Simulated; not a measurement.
**Single-point calculation of C6H2MoO6 (charge −1)**

The run: single-point calculation of C6H2MoO6 (Mo(C(OH)H)(CO)5), charge −1, multiplicity 2. Method and program: UKS PBE0-D4/def2-TZVP.

The geometry comes from this level: r2SCAN-D4/def2-SVP.

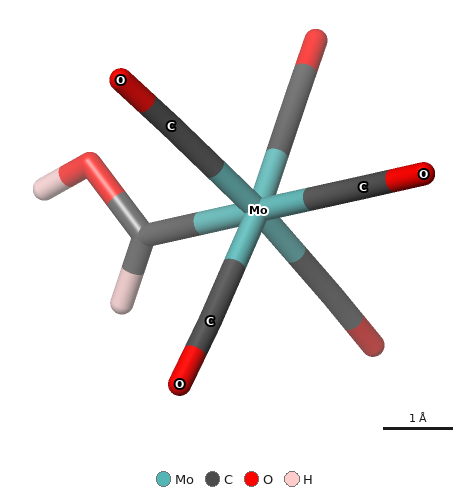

**Figure 1.** The structure as given in the input (stick view, seen at a tilt). Sticks mark near contacts. Bond lengths as drawn: C–H 1.11 Å, C–Mo 2.01 to 2.21 Å, C–O 1.16 to 1.40 Å and H–O 0.97 Å.

**Input file**
```yaml
crystal:
  periodic: [false, false, false]
  atoms:
    - {symbol: Mo, position_ang: [-0.054288, -0.060076, -0.533596]}
    - {symbol: C, position_ang: [-0.089203, -0.079188, 1.671489]}
    - {symbol: O, position_ang: [0.742945, 0.766194, 2.413949]}
    - {symbol: H, position_ang: [-0.722530, -0.704128, 2.333424]}
    - {symbol: H, position_ang: [0.571638, 0.606121, 3.351432]}
    - {symbol: C, position_ang: [-0.027547, -0.042896, -2.547409]}
    - {symbol: O, position_ang: [-0.009277, -0.029618, -3.719113]}
    - {symbol: C, position_ang: [1.983066, -0.054413, -0.418234]}
    - {symbol: O, position_ang: [3.140609, -0.071190, -0.342346]}
    - {symbol: C, position_ang: [-2.084550, -0.059954, -0.414197]}
    - {symbol: O, position_ang: [-3.240195, -0.048839, -0.295074]}
    - {symbol: C, position_ang: [-0.043247, 1.978041, -0.431082]}
    - {symbol: O, position_ang: [-0.056739, 3.136063, -0.363193]}
    - {symbol: C, position_ang: [-0.059451, -2.090099, -0.411609]}
    - {symbol: O, position_ang: [-0.051239, -3.245995, -0.294431]}
basis:
  gaussian: {orbitals: def2-TZVP, initial_orbitals: start.molden}
total_charge: -1
magnetization: {spin_polarized: true, initial_magnetization: 1}
hamiltonian: {xc: pbe0, dispersion: d4}
scf: {omitted_lower_state_checks: [starts]}
output: {orbitals: {seedname: orbitals}}
```

Machine: 4 threads of Intel Xeon @ 2.50GHz, 180 GiB of memory available, shared host.

Run as:
```bash
dft run in.yaml --threads 4 --pin off --events-out ev --progress --plain --max-ram 9574MiB
```

**The program's output**
```
Functional definition: PBE0
  name "PBE0"
  cite "Adamo & Barone, J. Chem. Phys. 110, 6158 (1999) doi:10.1063/1.478522"
  cite "Perdew, Burke & Ernzerhof, Phys. Rev. Lett. 77, 3865 (1996) doi:10.1103/PhysRevLett.77.3865"
  parent pbe
  parameter a = 0.25
  parameter kappa = 0.804
  parameter beta = 0.06672455060314922
  exchange = (1 - a)*pbe_x(kappa = kappa, mu = beta*pi^2/3) + a*exact_x
  correlation = pbe_c(beta = beta)
these checks for a lower state are left out or cut short: starts
2452 factors; their error is unknown
mean field evaluation 1: about -20372.2696 eV, gradient 1.8e2 eV
mean field evaluation 2: about -20381.9443 eV, gradient 8.5e0 eV
mean field evaluation 4: about -20382.3711 eV, gradient 5.1e-1 eV
mean field evaluation 8: about -20382.3737 eV, gradient 6.4e-5 eV
mean field -20382.37366610 eV, -749.0384165601 hartree, gradient 6.4e-5 eV, S^2 0.762668; 0 other end points of the search recorded, 0 dependent functions left out
reference -20382.37371759 eV, -749.0384184523 hartree; 51, 50 occupied and 373, 374 virtual orbitals, 2452 factors
Total energy: -20382.89797642 eV, -749.0576846089 hartree
Checks for a lower state left out: starts
```

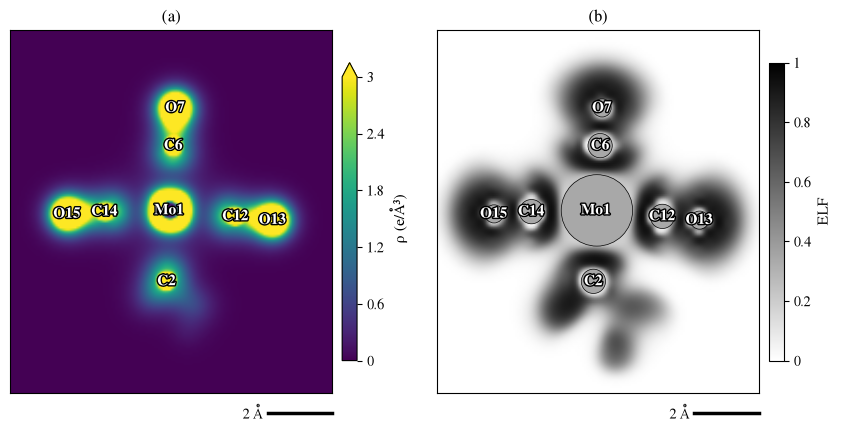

**Figure 2.** (a) total electron density; (b) electron localisation function on the plane of atoms C6, Mo1 and C14. Grey discs, where drawn, cover atomic cores. Atoms in the plane: Mo, C and O. C–O (1.16 Å): ρ at the midpoint is about 3.9 e/Å³; the ELF peaks at about 0.90 between the atoms (a multiple bond by its length, whose ELF region spreads away from the axis).

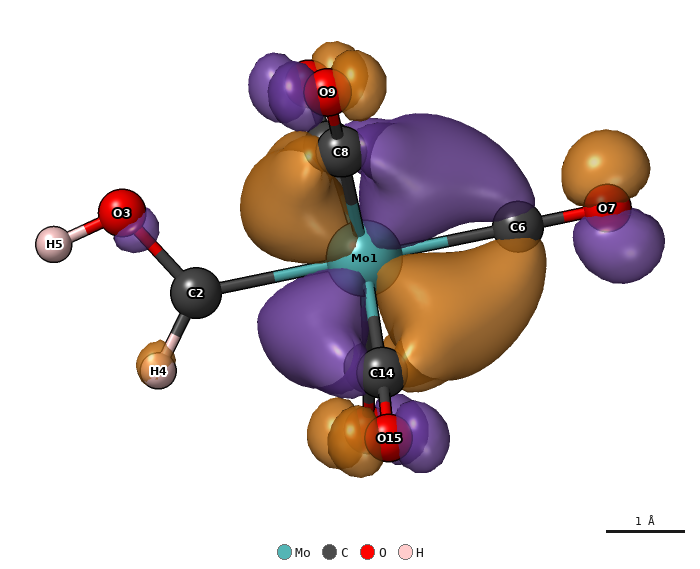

**Figure 3.** The HOMO−1 (α) at ±0.1 Å⁻³ᐟ² (orange and purple are the two phases), seen face on. It lies mainly on Mo1 (45 %) and C6 (10 %). Its energy is −2.12 eV.

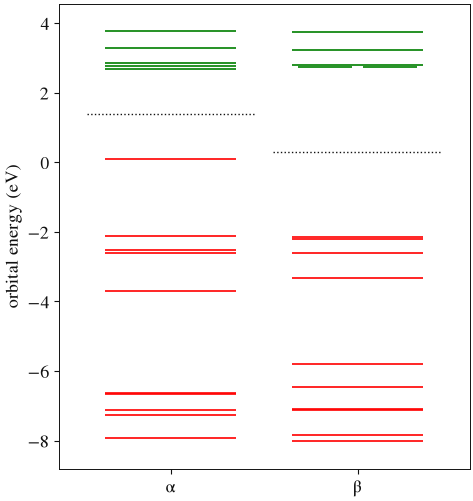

**Figure 4.** Orbital energies near the frontier for α and β spins; the dotted line parts filled from empty levels, and levels within 0.02 eV of each other stand side by side. α: highest filled 0.09 eV, lowest empty 2.67 eV, 2.58 eV apart; β: highest filled −2.14 eV, lowest empty 2.73 eV, 4.87 eV apart.

**Results in brief**

```csv
quantity,value
outcome,converged
total energy,−20382.8980 eV
mean-field energy,−20382.3737 eV
dispersion energy,−0.5243 eV
⟨S²⟩,0.763
SCF solution under orbital rotations,stable
HOMO (either spin),0.09 eV
LUMO (either spin),2.67 eV
wall time,1.8 min (CPU time 6.8 min)
peak memory,2.5 GiB
```

The highest filled orbital lies above zero: either the extra electron isn't bound at this level, or the self-interaction error of the functional lifts the level.
